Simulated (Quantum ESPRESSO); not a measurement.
# Angle-resolved view of the (111) face of fcc Al (8-atom slab), part 3 of 3

Aim: the bands that angle-resolved photoemission would see on the (111) face of fcc Al (8-atom slab), and the vacuum level.

Measurements to set the runs against:
- Work function, clean Al(111): 4.24 eV (quoted literature experimental value). Quoted in “Microstructure, Corrosion and Mechanical Properties of TiC Particles/Al-5Mg Composite Fillers for Tungsten Arc Welding of 5083 Aluminum Alloy”, 2019, pmc:6766326.

Quantum ESPRESSO 7.5; DFT, PBEsol, plane waves, ultrasoft GBRV pseudopotentials, scalar-relativistic.

So far, work function, upper face (eV): step 4 (planar potential and vacuum level) 4.14.

### 5. Bands by layer

The bands are solved at chosen points on the fixed potential, and their plane-wave coefficients give each state's share by layer.

bands.in reads:

```
&control
  calculation = 'bands'
  prefix = 'pes'
  outdir = './tmp'
  pseudo_dir = './pp'
  verbosity = 'high'
/
&system
  ibrav = 0
  nat = 8
  ntyp = 1
  ecutwfc = 40.0
  ecutrho = 200.0
  occupations = 'smearing'
  nbnd = 21
  smearing = 'fd'
  degauss = 0.00367
/
&electrons
  conv_thr = 4.8e-08
  mixing_beta = 0.3
  electron_maxstep = 120
  mixing_mode = 'local-TF'
  diago_full_acc = .true.
/
ATOMIC_SPECIES
Al 26.9815 al_pbesol_v1.uspp.F.UPF
CELL_PARAMETERS angstrom
 2.863782690 0.000000000 0.000000000
 1.431891350 2.480107410 0.000000000
 0.000000000 0.000000000 30.367883900
ATOMIC_POSITIONS crystal
Al 0.000000000 0.000000000 0.765645370
Al 0.666666670 0.666666670 0.689324720
Al 0.333333330 0.333333330 0.614240800
Al 0.000000000 0.000000000 0.538499040
Al 0.666666670 0.666666670 0.461500960
Al 0.333333330 0.333333330 0.385759200
Al 0.000000000 0.000000000 0.310675280
Al 0.666666670 0.666666670 0.234354630
K_POINTS crystal
48
 -0.33333333 0.33333333 0.00000000 1
 -0.36666667 0.31666667 0.00000000 1
 -0.40000000 0.30000000 0.00000000 1
 -0.43333333 0.28333333 0.00000000 1
 -0.46666667 0.26666667 0.00000000 1
 0.50000000 0.25000000 0.00000000 1
 ! [... 40 more points ...]
 -0.36666667 0.26666667 0.00000000 1
 -0.35000000 0.30000000 0.00000000 1
```

On the command line:

```sh
> OMP_NUM_THREADS=1 mpirun -n 4 pw.x -nk 4 -in bands.in > bands.out
```

Log:

```text
[banner, memory and clock lines left out]
Program PWSCF v.7.5 starts

          URL

     Atomic positions and unit cell read from directory:
     ./tmp/pes.save/

     Message from routine setup:
     using ibrav=0 with symmetry is DISCOURAGED, use correct ibrav instead

     G-vector sticks info

     bravais-lattice index     =            0
     lattice parameter (alat)  =       5.4118  a.u.
     unit-cell volume          =    1455.5317 (a.u.)^3
     number of atoms/cell      =            8
     number of atomic types    =            1
     number of electrons       =        24.00
     number of Kohn-Sham states=           21
     kinetic-energy cutoff     =      40.0000  Ry
     charge density cutoff     =     200.0000  Ry
     Exchange-correlation= SLA  PW   PSX  PSC
                           (   1   4  10   8   0   0   0)

     celldm(1)=   5.411765  celldm(2)=   0.000000  celldm(3)=   0.000000
     celldm(4)=   0.000000  celldm(5)=   0.000000  celldm(6)=   0.000000

     crystal axes: (cart. coord. in units of alat)
               a(1) = (   1.000000   0.000000   0.000000 )
               a(2) = (   0.500000   0.866025   0.000000 )
               a(3) = (   0.000000   0.000000  10.604116 )

     reciprocal axes: (cart. coord. in units 2 pi/alat)
               b(1) = (  1.000000 -0.577351  0.000000 )
               b(2) = (  0.000000  1.154701  0.000000 )
               b(3) = (  0.000000  0.000000  0.094303 )

     PseudoPot. # 1 for Al read from file:
     ./pp/al_pbesol_v1.uspp.F.UPF
     Pseudo is Ultrasoft + core correction, Zval =  3.0
     Generated by new atomic code, or converted to UPF format
     Using radial grid of  893 points,  3 beta functions with:
                l(1) =   0
                l(2) =   1
                l(3) =   2
     Q(r) pseudized with  8 coefficients,  rinner =    0.900   0.900   0.900
                                                       0.900   0.900

     atomic species   valence    mass     pseudopotential
     Al                3.00    26.98150     Al( 1.00)

     12 Sym. Ops., with inversion, found ( 6 have fractional translation)

                                    s                        frac. trans.

      isym =  1     identity

 cryst.   s( 1) = (     1          0          0      )
                  (     0          1          0      )
                  (     0          0          1      )

 cart.    s( 1) = (  1.0000000 -0.0000000  0.0000000 )
                  (  0.0000000  1.0000000  0.0000000 )
                  (  0.0000000  0.0000000  1.0000000 )

      isym =  2     180 deg rotation - cart. axis [1,0,0]

 cryst.   s( 2) = (     1          0          0      )    f =(  0.3333333 )
                  (     1         -1          0      )       (  0.3333333 )
                  (     0          0         -1      )       (  0.0000000 )

 cart.    s( 2) = (  1.0000000 -0.0000000  0.0000000 )    f =(  0.5000000 )
                  (  0.0000000 -1.0000000  0.0000000 )       (  0.2886750 )
                  (  0.0000000  0.0000000 -1.0000000 )       (  0.0000000 )

      isym =  3     120 deg rotation - cryst. axis [0,0,1]

 cryst.   s( 3) = (    -1          1          0      )
                  (    -1          0          0      )
                  (     0          0          1      )

 cart.    s( 3) = ( -0.5000000 -0.8660258  0.0000000 )
                  (  0.8660250 -0.5000000  0.0000000 )
                  (  0.0000000  0.0000000  1.0000000 )

      isym =  4     120 deg rotation - cryst. axis [0,0,-1]

 cryst.   s( 4) = (     0         -1          0      )
                  (     1         -1          0      )
                  (     0          0          1      )

 cart.    s( 4) = ( -0.5000000  0.8660258  0.0000000 )
                  ( -0.8660250 -0.5000000  0.0000000 )
                  (  0.0000000  0.0000000  1.0000000 )

      isym =  5     180 deg rotation - cryst. axis [0,1,0]

 cryst.   s( 5) = (     0         -1          0      )    f =(  0.3333333 )
                  (    -1          0          0      )       (  0.3333333 )
                  (     0          0         -1      )       (  0.0000000 )

 cart.    s( 5) = ( -0.5000000 -0.8660258  0.0000000 )    f =(  0.5000000 )
                  ( -0.8660250  0.5000000  0.0000000 )       (  0.2886750 )
                  (  0.0000000  0.0000000 -1.0000000 )       (  0.0000000 )

      isym =  6     180 deg rotation - cryst. axis [1,1,0]

 cryst.   s( 6) = (    -1          1          0      )    f =(  0.3333333 )
                  (     0          1          0      )       (  0.3333333 )
                  (     0          0         -1      )       (  0.0000000 )

 cart.    s( 6) = ( -0.5000000  0.8660258  0.0000000 )    f =(  0.5000000 )
                  (  0.8660250  0.5000000  0.0000000 )       (  0.2886750 )
                  (  0.0000000  0.0000000 -1.0000000 )       (  0.0000000 )

      isym =  7     inversion

 cryst.   s( 7) = (    -1          0          0      )    f =(  0.3333333 )
                  (     0         -1          0      )       (  0.3333333 )
                  (     0          0         -1      )       (  0.0000000 )

 cart.    s( 7) = ( -1.0000000  0.0000000  0.0000000 )    f =(  0.5000000 )
                  (  0.0000000 -1.0000000  0.0000000 )       (  0.2886750 )
                  (  0.0000000  0.0000000 -1.0000000 )       (  0.0000000 )

      isym =  8     inv. 180 deg rotation - cart. axis [1,0,0]

 cryst.   s( 8) = (    -1          0          0      )
                  (    -1          1          0      )
                  (     0          0          1      )

 cart.    s( 8) = ( -1.0000000  0.0000000  0.0000000 )
                  (  0.0000000  1.0000000  0.0000000 )
                  (  0.0000000  0.0000000  1.0000000 )

      isym =  9     inv. 120 deg rotation - cryst. axis [0,0,1]

 cryst.   s( 9) = (     1         -1          0      )    f =(  0.3333333 )
                  (     1          0          0      )       (  0.3333333 )
                  (     0          0         -1      )       (  0.0000000 )

 cart.    s( 9) = (  0.5000000  0.8660258  0.0000000 )    f =(  0.5000000 )
                  ( -0.8660250  0.5000000  0.0000000 )       (  0.2886750 )
                  (  0.0000000  0.0000000 -1.0000000 )       (  0.0000000 )

      isym = 10     inv. 120 deg rotation - cryst. axis [0,0,-1]

 cryst.   s(10) = (     0          1          0      )    f =(  0.3333333 )
                  (    -1          1          0      )       (  0.3333333 )
                  (     0          0         -1      )       (  0.0000000 )

 cart.    s(10) = (  0.5000000 -0.8660258  0.0000000 )    f =(  0.5000000 )
                  (  0.8660250  0.5000000  0.0000000 )       (  0.2886750 )
[...]
Dynamical RAM for           G-vectors:       4.35 MB

     Dynamical RAM for          h,s,v(r/c):       0.08 MB

     Dynamical RAM for          <psi|beta>:       0.02 MB

     Dynamical RAM for                 psi:       3.98 MB

     Dynamical RAM for                hpsi:       3.98 MB

     Dynamical RAM for                spsi:       3.98 MB

     Dynamical RAM for      wfcinit/wfcrot:       4.00 MB

     Dynamical RAM for           addusdens:      18.80 MB

     The potential is recalculated from file :
     ./tmp/pes.save/charge-density

     negative rho (up, down):  1.224E-04 0.000E+00
     Starting wfcs are   32 randomized atomic wfcs

     Band Structure Calculation
     Davidson diagonalization with overlap

     Computing kpt #:     1  of    12 on this pool

     Computing kpt #:     2  of    12 on this pool

     Computing kpt #:     3  of    12 on this pool

     Computing kpt #:     4  of    12 on this pool

     Computing kpt #:     5  of    12 on this pool

     Computing kpt #:     6  of    12 on this pool

     Computing kpt #:     7  of    12 on this pool

     Computing kpt #:     8  of    12 on this pool

     Computing kpt #:     9  of    12 on this pool

     Computing kpt #:    10  of    12 on this pool

     Computing kpt #:    11  of    12 on this pool

     Computing kpt #:    12  of    12 on this pool

     ethr =  2.00E-10,  avg # of iterations = 48.6

     End of band structure calculation

          k =-0.3333 0.5774 0.0000 (  6162 PWs)   bands (ev):

    -0.0748  -0.0748  -0.0600   0.1492   0.1492   0.2150   0.5875   0.7359
     0.7359   1.2463   1.2463   1.3490   1.8491   1.8491   2.4050   2.7238
     3.7328   3.7328   4.5512   4.6268   4.6268

          k =-0.3667 0.5774 0.0000 (  6170 PWs)   bands (ev):

    -0.8083  -0.5605  -0.0563   0.3109   0.3303   0.5142   0.5527   0.6498
     1.0184   1.1275   1.3299   1.6228   1.6311   2.0446   2.5907   2.6443
     3.7269   3.9667   4.0840   4.9454   4.9756

          k =-0.4000 0.5774 0.0000 (  6198 PWs)   bands (ev):

    -1.5152  -1.2637  -0.7480  -0.1292   0.6145   0.7535   0.8103   0.9893
     1.0224   1.4498   1.4569   1.5713   1.9472   2.2131   2.7675   2.8602
     3.6308   4.0383   4.4755   4.6138   5.3581

          k =-0.4333 0.5774 0.0000 (  6216 PWs)   bands (ev):

    -2.1884  -1.9343  -1.4134  -0.7832   0.0243   0.9071   1.2311   1.2569
     1.4397   1.4843   1.7625   1.9435   2.1142   2.5914   2.8594   3.2629
     3.7910   4.0894   4.4735   4.8722   4.9739

          k =-0.4667 0.5774 0.0000 (  6219 PWs)   bands (ev):

    -2.8266  -2.5706  -2.0461  -1.4093  -0.5873   0.3490   1.4128   1.7375
     1.7793   1.9324   1.9342   2.2709   2.4881   2.9576   3.2261   3.6423
     3.9246   4.1466   4.3950   4.9448   5.4235

          k = 0.5000-0.0000 0.0000 (  6219 PWs)   bands (ev):

    -3.4290  -3.1715  -2.6441  -2.0027  -1.1721  -0.2165   0.9411   2.0418
     2.2658   2.2775   2.4180   2.6023   2.9781   3.3222   3.7176   3.8325
     3.9400   4.3406   4.7316   5.4586   5.5657

          k = 0.4667-0.0000 0.0000 (  6227 PWs)   bands (ev):

    -3.9950  -3.7361  -3.2065  -2.5614  -1.7248  -0.7581   0.4312   1.7050
     2.6421   2.8103   2.8838   3.1144   3.3745   3.7668   3.7787   4.2731
     4.3864   4.8701   5.1962   5.2608   6.0105

          k = 0.4333 0.0000 0.0000 (  6215 PWs)   bands (ev):

    -4.5240  -4.2640  -3.7324  -3.0844  -2.2432  -1.2690  -0.0632   1.2713
     2.4168   3.3030   3.4440   3.6382   3.8148   4.2083   4.2764   4.7605
     4.8526   5.1814   5.5224   5.7562   6.3744

          k = 0.4000-0.0000 0.0000 (  6235 PWs)   bands (ev):

[...]
5.3824   5.7222   5.8844   6.1455   6.6449

          k = 0.3667-0.0000 0.0000 (  6231 PWs)   bands (ev):

[...]
5.8168   6.2972   6.3644   6.7258   6.9812

          k = 0.3333 0.0000 0.0000 (  6245 PWs)   bands (ev):

[...]
6.4225   6.7356   6.9606   7.0812   7.5690

          k = 0.3000-0.0000 0.0000 (  6249 PWs)   bands (ev):

[...]
7.0352   7.2907   7.5827   7.8038   7.8240

          k = 0.2667-0.0000 0.0000 (  6245 PWs)   bands (ev):

[...]
7.6703   7.8327   8.0321   8.4087   8.4580

          k = 0.2333 0.0000 0.0000 (  6257 PWs)   bands (ev):

[...]
8.2109   8.4565   8.5080   8.6140   8.8067

          k = 0.2000-0.0000 0.0000 (  6263 PWs)   bands (ev):

[...]
8.9719   8.9784   9.0084   9.3724   9.5347

          k = 0.1667-0.0000 0.0000 (  6285 PWs)   bands (ev):

[...]
9.1152   9.8129   9.8328  10.0630  10.1320

          k = 0.1333 0.0000 0.0000 (  6307 PWs)   bands (ev):

[...]
k = 0.1000-0.0000 0.0000 (  6333 PWs)   bands (ev):

[...]
k = 0.0667-0.0000 0.0000 (  6343 PWs)   bands (ev):

[...]
k = 0.0333 0.0000 0.0000 (  6333 PWs)   bands (ev):

[...]
k = 0.0000 0.0000 0.0000 (  6343 PWs)   bands (ev):

[...]
k = 0.0278-0.0160 0.0000 (  6333 PWs)   bands (ev):

[...]
k = 0.0556-0.0321 0.0000 (  6335 PWs)   bands (ev):

[...]
k = 0.0833-0.0481 0.0000 (  6329 PWs)   bands (ev):

[...]
k = 0.1111-0.0642 0.0000 (  6305 PWs)   bands (ev):

[...]
k = 0.1389-0.0802 0.0000 (  6281 PWs)   bands (ev):

[...]
k = 0.1667-0.0962 0.0000 (  6275 PWs)   bands (ev):

[...]
k = 0.3056-0.1764 0.0000 (  6240 PWs)   bands (ev):

[...]
k = 0.3333-0.1925 0.0000 (  6214 PWs)   bands (ev):

[...]
k = 0.3611-0.2085 0.0000 (  6214 PWs)   bands (ev):

[...]
k = 0.3889-0.2245 0.0000 (  6170 PWs)   bands (ev):

[...]
k = 0.4167-0.2406 0.0000 (  6156 PWs)   bands (ev):

[...]
k = 0.4444-0.2566 0.0000 (  6134 PWs)   bands (ev):

[...]
k = 0.4722-0.2726 0.0000 (  6144 PWs)   bands (ev):

[...]
k = 0.5000-0.2887 0.0000 (  6148 PWs)   bands (ev):

[...]
k =-0.4833 0.3175 0.0000 (  6148 PWs)   bands (ev):

[...]
k =-0.4667 0.3464 0.0000 (  6142 PWs)   bands (ev):

[...]
4.9838   5.1912   6.4755   6.7139   7.1104

          k =-0.4500 0.3753 0.0000 (  6166 PWs)   bands (ev):

[...]
5.0358   5.2565   5.9438   6.2800   6.6555

          k =-0.4333 0.4041 0.0000 (  6174 PWs)   bands (ev):

[...]
4.9863   4.9958   5.4337   5.6800   6.0880

          k =-0.4167 0.4330 0.0000 (  6194 PWs)   bands (ev):

[...]
4.1585   4.6508   5.2366   5.5492   5.7237

          k =-0.4000 0.4619 0.0000 (  6200 PWs)   bands (ev):

    -1.2919  -1.2827  -1.0575  -1.0205  -0.5641  -0.4727   0.0560   0.1371
     0.7135   1.0199   1.7919   2.2545   3.0137   3.1011   3.3997   3.4052
     3.7565   4.5019   4.9604   5.2263   5.6698

          k =-0.3833 0.4907 0.0000 (  6194 PWs)   bands (ev):

    -1.0433  -1.0339  -0.8102  -0.7723  -0.3190  -0.2253   0.2992   0.3802
     0.9516   1.2532   2.0126   2.2639   2.5520   2.5539   2.9568   3.1515
     3.5435   4.1713   4.8465   5.1023   5.1433

          k =-0.3667 0.5196 0.0000 (  6188 PWs)   bands (ev):

    -0.7571  -0.7475  -0.5257  -0.4869  -0.0374   0.0581   0.5762   0.6574
     1.2197   1.4595   1.5573   1.7535   2.2214   2.2250   2.6840   2.7811
     3.6376   4.0885   4.3082   4.9505   5.2702

          k =-0.3500 0.5485 0.0000 (  6184 PWs)   bands (ev):

    -0.4339  -0.4242  -0.2048  -0.1651   0.2787   0.3729   0.6894   0.9018
     0.9042   1.0198   1.4448   1.5246   1.8033   1.9766   2.6141   2.6393
     3.5680   4.1767   4.2886   4.3682   5.2954

     XML data file, pseudopotentials, collected wavefunctions

                                        0.00s GPU  (     553 calls)
```

The job ended after 32 s (4 MPI ranks of Intel Xeon Platinum 8259CL at 2.50GHz (Skylake/Cascade Lake), shared host).

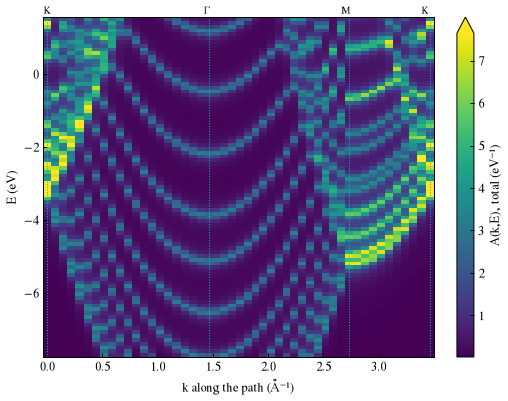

A(k,E), total over k along the path and E. Zero: Fermi level.

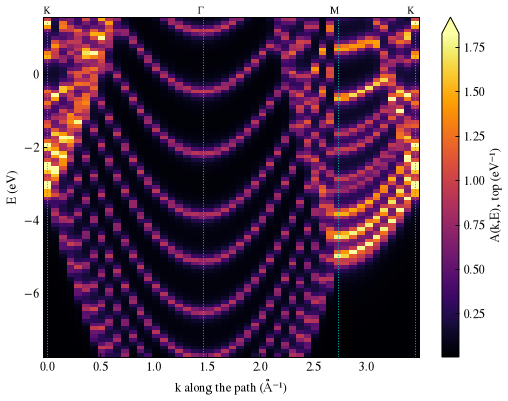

A(k,E), top over k along the path and E. Zero: Fermi level.

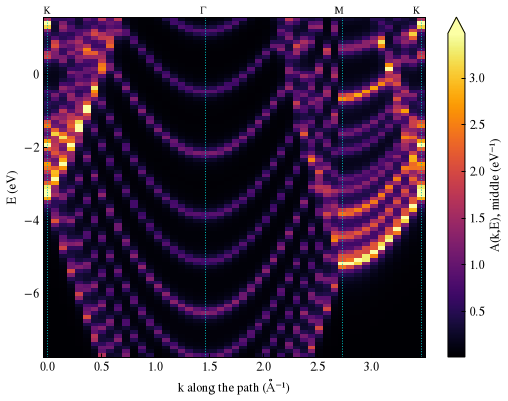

A(k,E), middle over k along the path and E. Zero: Fermi level.

Peaks of A(k,E) at the labelled points: for each region the eleven nearest the zero at most, each over 6 % of that point's highest, and the highest may be left out; weight and spread sum the levels within three half widths or 0.3 eV, so near peaks share levels. Peaks of the spectral function, the first 40 of 66 rows:

```tsv
point	weight on	E (eV)	A (1/eV)	weight near the peak	rms spread of levels (eV)
K	total	-3.3	11.22	6	0.123
K	total	-3.08	10.71	6	0.123
K	total	-2.5	8.231	3	0.07
K	total	-1.98	8.645	3	0.048
K	total	-1.38	6.957	2	0
K	total	-0.82	3.859	1	0
K	total	-0.52	3.708	1	0
K	total	0.5	6.597	2	0
K	total	1.38	8.685	3	0.036
K	top	-3.28	1.545	1.131	0.116
K	top	-3.06	2.585	1.131	0.116
K	top	-2.5	2.49	0.926	0.07
K	top	-1.98	2.289	0.746	0.042
K	top	-1.38	1.341	0.371	0
K	top	-0.82	1.325	0.358	0
K	top	-0.52	1.282	0.354	0
K	top	0.5	1.792	0.544	0
K	top	1.38	2.218	0.741	0.031
K	middle	-3.3	6.146	2.504	0.107
K	middle	-3.1	3.265	2.504	0.107
K	middle	-2.5	2.86	1.025	0.069
K	middle	-1.94	3.518	1.304	0.051
K	middle	-1.38	2.821	0.82	0
K	middle	-0.82	0.574	0.115	0
K	middle	-0.5	0.675	0.17	0
K	middle	0.5	2.231	0.673	0
K	middle	1.36	3.894	1.381	0.038
Γ	total	-6.54	3.208	1	0
Γ	total	-5.14	3.202	1	0
Γ	total	-3.88	3.215	1	0
Γ	total	-2.18	3.206	1	0
Γ	total	-0.48	3.205	1	0
Γ	total	1.16	3.218	1	0
Γ	top	-6.54	0.878	0.274	0
Γ	top	-5.14	0.897	0.28	0
Γ	top	-3.88	0.911	0.283	0
Γ	top	-2.18	0.904	0.282	0
Γ	top	-0.48	0.945	0.295	0
Γ	top	1.16	0.977	0.304	0
Γ	middle	-6.54	1.319	0.413	0
```

States with weight above 0.08 nearest the zero at K of the zone, within the window kept, -8.0 to 1.5 eV (levels that the program groups as degenerate share a row):

```tsv
E (eV)	weight, total	weight, top	weight, middle
-2.64	1.00	0.30	0.33
-2.50	2.00	0.62	0.69
-1.99	2.00	0.58	0.66
-1.88	1.00	0.16	0.65
-1.38	2.00	0.37	0.82
-0.83	1.00	0.36	0.12
-0.51	1.00	0.35	0.17
0.50	2.00	0.54	0.67
1.32	1.00	0.16	0.62
1.40	2.00	0.58	0.76
```

States with weight above 0.08 nearest the zero at Γ of the zone, within the window kept, -8.0 to 1.5 eV (levels that the program groups as degenerate share a row):

```tsv
E (eV)	weight, total	weight, top	weight, middle
-7.78	1.00	0.28	0.33
-6.53	1.00	0.27	0.41
-5.13	1.00	0.28	0.27
-3.87	1.00	0.28	0.29
-2.19	1.00	0.28	0.38
-0.49	1.00	0.29	0.28
1.16	1.00	0.30	0.27
```

States with weight above 0.08 nearest the zero at M of the zone, within the window kept, -8.0 to 1.5 eV (levels that the program groups as degenerate share a row):

```tsv
E (eV)	weight, total	weight, top	weight, middle
-3.86	1.00	0.29	0.33
-3.77	1.00	0.21	0.52
-3.19	1.00	0.21	0.36
-2.88	1.00	0.28	0.25
-2.09	1.00	0.30	0.27
-1.62	1.00	0.28	0.33
-0.67	1.00	0.21	0.53
-0.65	1.00	0.31	0.35
0.64	1.00	0.30	0.26
0.74	1.00	0.27	0.26
```

### 6. Summary of results

* work function: 4.14 eV

**Reading.** The Fermi level of the (111) face of fcc Al (8-atom slab) lies 4.14 eV below the vacuum. No level with weight over 0.3 between −3.0 and 1.5 eV at the labelled points has over 36 % of its weight in the top region and under 6 % in the middle, the test used here for a surface state; levels near these limits can still be surface states of a thicker slab. Against experiment, the work function is 4.14 eV here and 4.24 eV measured (quoted in “Microstructure, Corrosion and Mechanical Properties of TiC Particles/Al-5Mg Composite Fillers for Tungsten Arc Welding of 5083 Aluminum Alloy”, 2019, pmc:6766326), 0.10 eV lower in the calculation. Small or evenly spaced maxima in the DOS and spectra can be ripples of the k-mesh or the slab's few quantum-well levels.

[Logs are printed without paths, hosts, clocks, repeated set-up lines and the standing remarks that a program may print on its own settings, such as how far it seeks lower states.]

[Hosts, paths, dates, database ids (printed as entryN), source tags and the programs' standing remarks are cut or masked in the printed files.]

[Maps of the electrostatic potential energy from the unnamed code leave out the sawtooth potential of an applied field or a dipole correction, so their vacuum need not be flat; work functions include it.]
